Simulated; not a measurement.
# How NaCl expands on heating

NaCl (space group Fm3̄m, No. 225), a = 5.602 Å. Computed with PBEsol phonons from the program in the quasi-harmonic approximation.

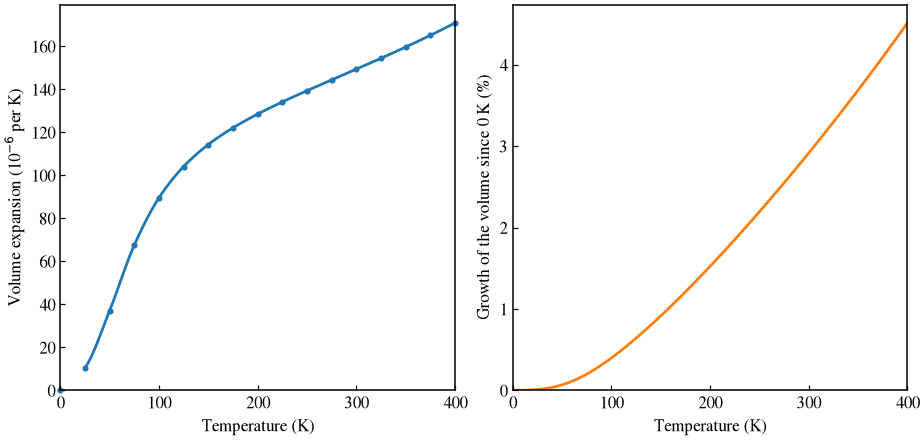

At 300 K the volume grows by 149.3 × 10⁻⁶ per kelvin, which is 49.8 × 10⁻⁶ for a length. From 0 to 400 K the volume grows by 4.51 % in all. These are quasi-harmonic values: phonons at several volumes, no other anharmonic effects.

Run time: 70 s on 4 threads of Arm Neoverse V1, shared host (DFPT phonons, PBEsol, NaCl, 2 atoms, k-mesh 8×8×8, cutoff 420 eV, q-mesh 4×4×4).
